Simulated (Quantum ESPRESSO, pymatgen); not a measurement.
# Lattice constants of PbTe: measured and computed

Altaite (PbTe) in the cubic space group Fm3̄m; a = 6.454 Å, as measured (doi:10.1107/S0108270187091509). The cell and the atoms were relaxed at zero pressure with three functionals in Quantum ESPRESSO.

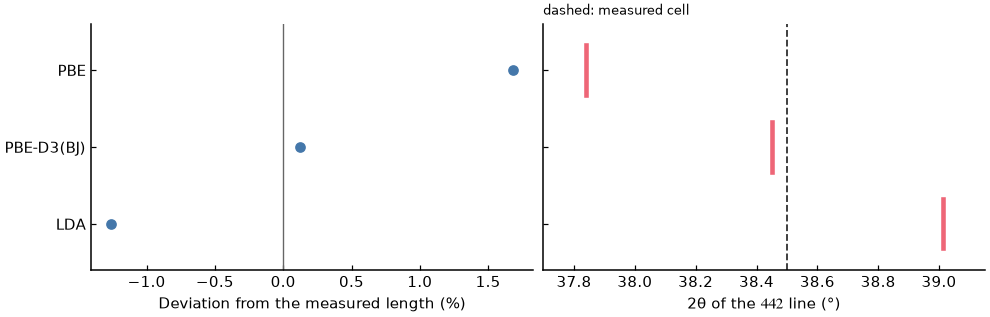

PBE-D3(BJ) comes closest to the measured volume (+0.4 %); LDA gives the smallest cell (−3.7 %) and PBE the largest (+5.1 %). The dispersion correction in PBE-D3(BJ) makes the cell's volume 4.5 % smaller than with PBE alone. In a powder pattern that matters: with Mo Kα₁ radiation (0.7093 Å) the (442) line stands at 38.50° for the measured cell and between 37.84° and 39.01° for the computed ones, a smaller cell giving the larger angle. The computed cells leave out thermal expansion and zero-point motion, which usually make a real cell slightly larger; it was measured at 298 K.

```
functional  a (Å)  volume (%)
  measured  6.454            
       LDA  6.373        −3.7
PBE-D3(BJ)  6.462        +0.4
       PBE  6.563        +5.1
```

Wall times of the underlying runs (TePb), on shared hosts:

| program | run | level | atoms | k-mesh | cutoff | hardware | wall time |
| --- | --- | --- | --- | --- | --- | --- | --- |
| pymatgen | X-ray powder pattern | – | – | – | – | 3 threads of Intel Xeon at 2.80GHz (Skylake/Cascade Lake) | 3.2 s |
| Quantum ESPRESSO's pw.x | cell relaxation | PBE | 2 | 9×9×9 | 544.2 eV | 3 MPI ranks of Intel Xeon at 2.80GHz (Skylake/Cascade Lake) | 98 s |
| Quantum ESPRESSO's pw.x | cell relaxation | LDA | 2 | 9×9×9 | 544.2 eV | 3 MPI ranks of Intel Xeon at 2.80GHz (Skylake/Cascade Lake) | 95 s |
| Quantum ESPRESSO's pw.x | cell relaxation | PBE-D3(BJ) | 2 | 9×9×9 | 544.2 eV | 3 MPI ranks of Intel Xeon at 2.80GHz (Skylake/Cascade Lake) | 1.9 min |

[This study's Quantum ESPRESSO runs used version 7.5.]
